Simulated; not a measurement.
**Run report: Ga₄N₄H₄Cl₄ (charge −1), single-point calculation**

- system: Ga₄N₄H₄Cl₄ ((ClGaNH)4 cubane), charge −1, multiplicity 2
- method: UKS PBE0-D4/def2-TZVP

The geometry comes from this level: PBE-D4/def2-SVP.

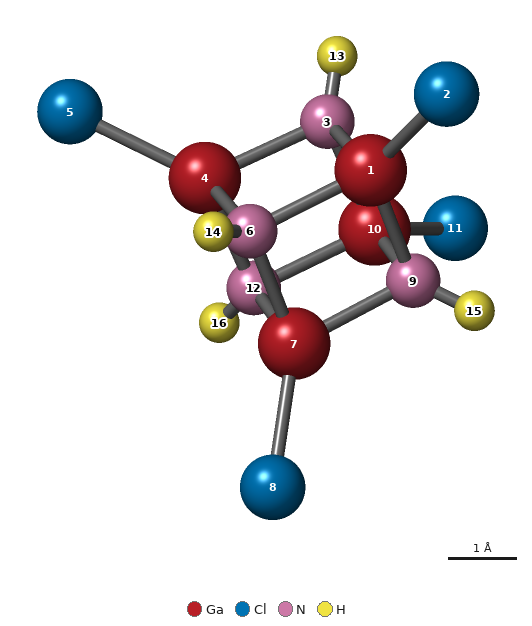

*The structure (ball-and-stick view, seen at a tilt; atoms are numbered from 1 in the order of the input). Sticks mark near contacts.*

### Summary

- outcome: converged
- total energy: −265596.2207 eV
- mean-field energy: −265595.2656 eV
- dispersion energy: −0.9550 eV
- ⟨S²⟩: 0.753
- SCF solution under orbital rotations: stable
- HOMO (either spin): 0.14 eV
- LUMO (either spin): 1.44 eV
- hardware: 2 CPU threads and a GPU, shared host
- wall time: 11 s (CPU time 9.4 s)
- peak memory: 1 GiB

The highest filled orbital lies above zero: either the extra electron isn't bound at this level, or the self-interaction error of the functional lifts the level.

### The input
```yaml
crystal:
  periodic: [false, false, false]
  atoms:
    - {symbol: Ga, position_ang: [-1.172815, 1.273705, -0.395174]}
    - {symbol: Cl, position_ang: [-2.662890, 2.891897, -0.897417]}
    - {symbol: N, position_ang: [0.788722, 1.512974, -0.020343]}
    - {symbol: Ga, position_ang: [1.287191, -0.019799, -1.223474]}
    - {symbol: Cl, position_ang: [2.922620, -0.045001, -2.777779]}
    - {symbol: N, position_ang: [-0.678803, -0.308252, -1.534854]}
    - {symbol: Ga, position_ang: [-0.820860, -1.574742, 0.021164]}
    - {symbol: Cl, position_ang: [-1.863966, -3.575322, 0.048055]}
    - {symbol: N, position_ang: [-1.236691, 0.019003, 1.175475]}
    - {symbol: Ga, position_ang: [0.706585, 0.320777, 1.597474]}
    - {symbol: Cl, position_ang: [1.603897, 0.728635, 3.627150]}
    - {symbol: N, position_ang: [1.126879, -1.223793, 0.379724]}
    - {symbol: H, position_ang: [1.262923, 2.422627, -0.032563]}
    - {symbol: H, position_ang: [-1.086961, -0.493555, -2.457652]}
    - {symbol: H, position_ang: [-1.980219, 0.030414, 1.882242]}
    - {symbol: H, position_ang: [1.804397, -1.959570, 0.607952]}
basis:
  gaussian: {orbitals: def2-TZVP, fitting: {mean_field: def2-universal-jkfit}, initial_orbitals: start.molden}
total_charge: -1
magnetization: {spin_polarized: true, initial_magnetization: 1}
hamiltonian: {xc: pbe0, dispersion: d4}
scf: {omitted_lower_state_checks: [starts]}
output: {orbitals: {seedname: orbitals}}
```

Launch command:
```bash
dft run in.yaml --threads 2 --pin off --events-out ev --progress --plain --max-ram 32768MiB --backend cuda --devices 0, --max-vram 18GiB
```

### Output
```
Functional definition: PBE0
  name "PBE0"
  cite "Adamo & Barone, J. Chem. Phys. 110, 6158 (1999) doi:10.1063/1.478522"
  cite "Perdew, Burke & Ernzerhof, Phys. Rev. Lett. 77, 3865 (1996) doi:10.1103/PhysRevLett.77.3865"
  parent pbe
  parameter a = 0.25
  parameter kappa = 0.804
  parameter beta = 0.06672455060314922
  exchange = (1 - a)*pbe_x(kappa = kappa, mu = beta*pi^2/3) + a*exact_x
  correlation = pbe_c(beta = beta)
these checks for a lower state are left out or cut short: starts
1956 factors; integrals over basis functions are off by at most 4.0e-1 eV
mean field evaluation 1: about -265586.9063 eV, gradient 2.1e2 eV
mean field evaluation 2: about -265594.7513 eV, gradient 9.5e0 eV
mean field evaluation 4: about -265595.2746 eV, gradient 3.1e-3 eV
mean field -265595.26559551 eV, -9760.4459836979 hartree, gradient 6.8e-5 eV, S^2 0.752732; 0 other end points of the search recorded, 0 dependent functions left out
reference -265595.26564425 eV, -9760.4459854892 hartree; 113, 112 occupied and 375, 376 virtual orbitals, 1956 factors
Total energy: -265596.22068474 eV, -9760.4810825800 hartree
Checks for a lower state left out: starts
```

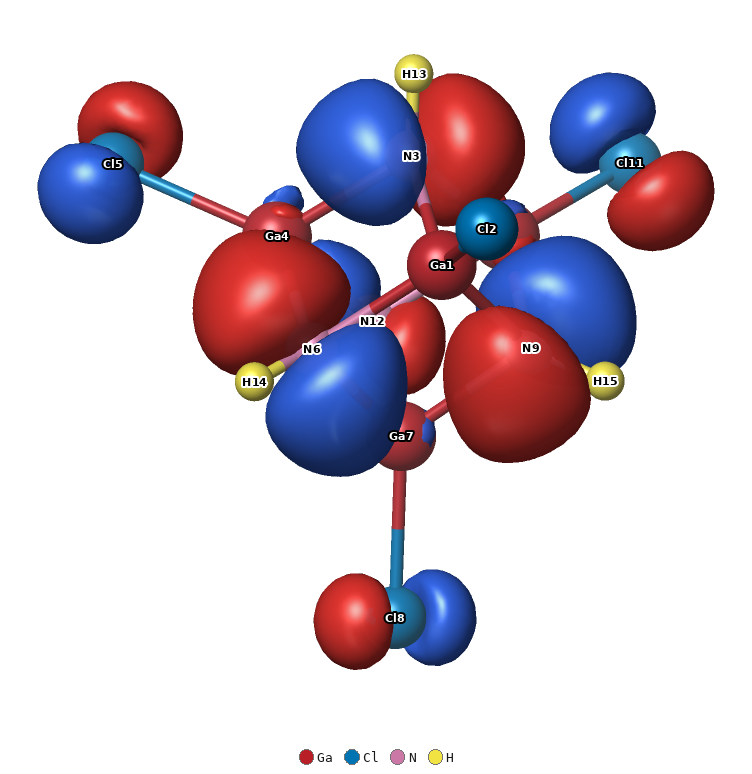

*The HOMO−1 (α) at ±0.08 Å⁻³ᐟ² (red and blue are the two phases), seen at a tilt.*

It lies mainly on N3 (20 %), N6 (20 %) and N9 (20 %). Its energy is −4.57 eV.

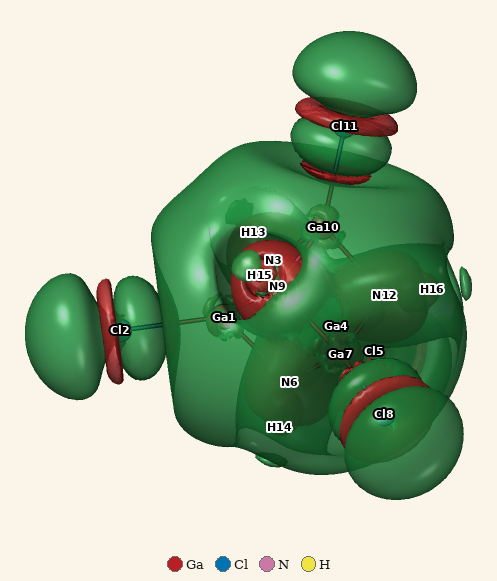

*Isosurfaces of the spin density at +0.0008 (green) and −0.0008 e/Å³ (red), seen at an oblique angle.*

The unpaired spin (1 electron) lies mostly on Ga1 (about 0.1), Ga4 (about 0.1), Ga7 (about 0.1), Ga10 (about 0.1) and Cl2 (about 0.1), in electrons by Hirshfeld's partition.

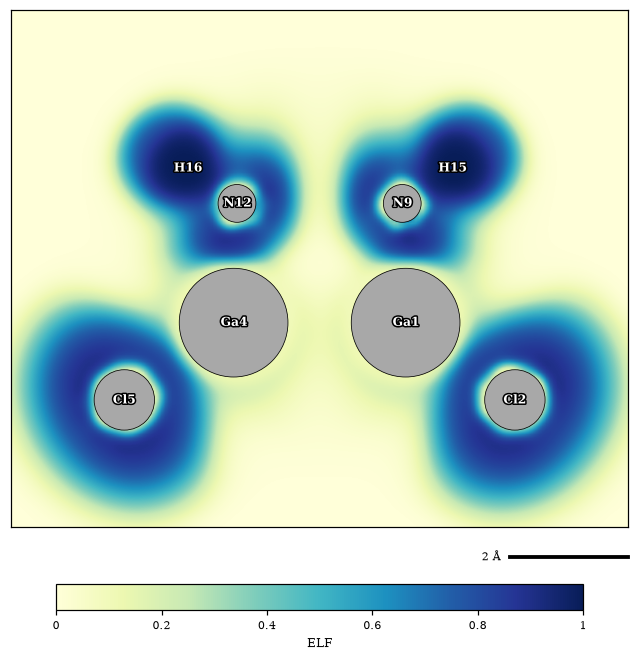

*ELF on the plane of atoms Ga1, N9 and H15. Grey discs, where drawn, cover atomic cores.*

Atoms in the plane: Ga, Cl, N and H. Ga–N (2.01 Å): the ELF peaks at about 0.90 in the valence shell of N, 0.6 Å from its nucleus, and is about 0.35 at the midpoint. Ga–Cl (2.26 Å): the ELF peaks at about 0.80 in the valence shell of Cl, 0.8 Å from its nucleus, and is about 0.60 at the midpoint.

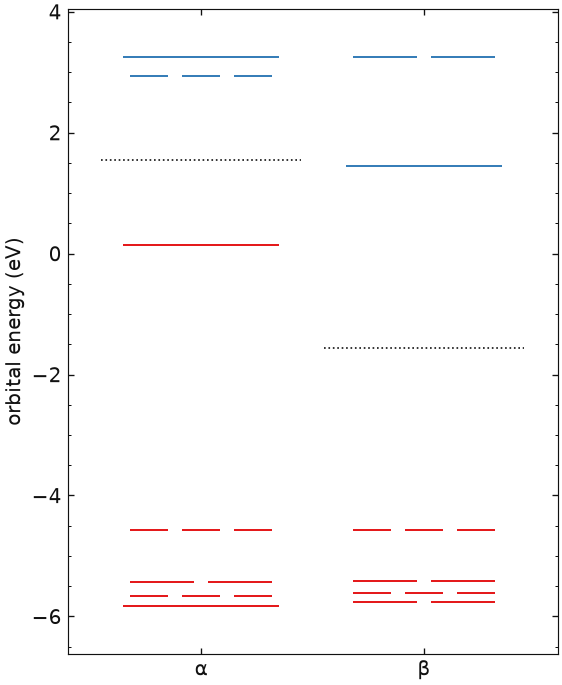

*Orbital energies near the frontier for α and β spins; the dotted line parts filled from empty levels, and levels within 0.02 eV of each other stand side by side.*

α: highest filled 0.14 eV, lowest empty 2.94 eV, 2.80 eV apart; β: highest filled −4.57 eV, lowest empty 1.44 eV, 6.01 eV apart.

Hardware: one NVIDIA H100 GPU, with 2 threads of AMD EPYC 7R13. The machine and GPU were shared, and the program was a development build.
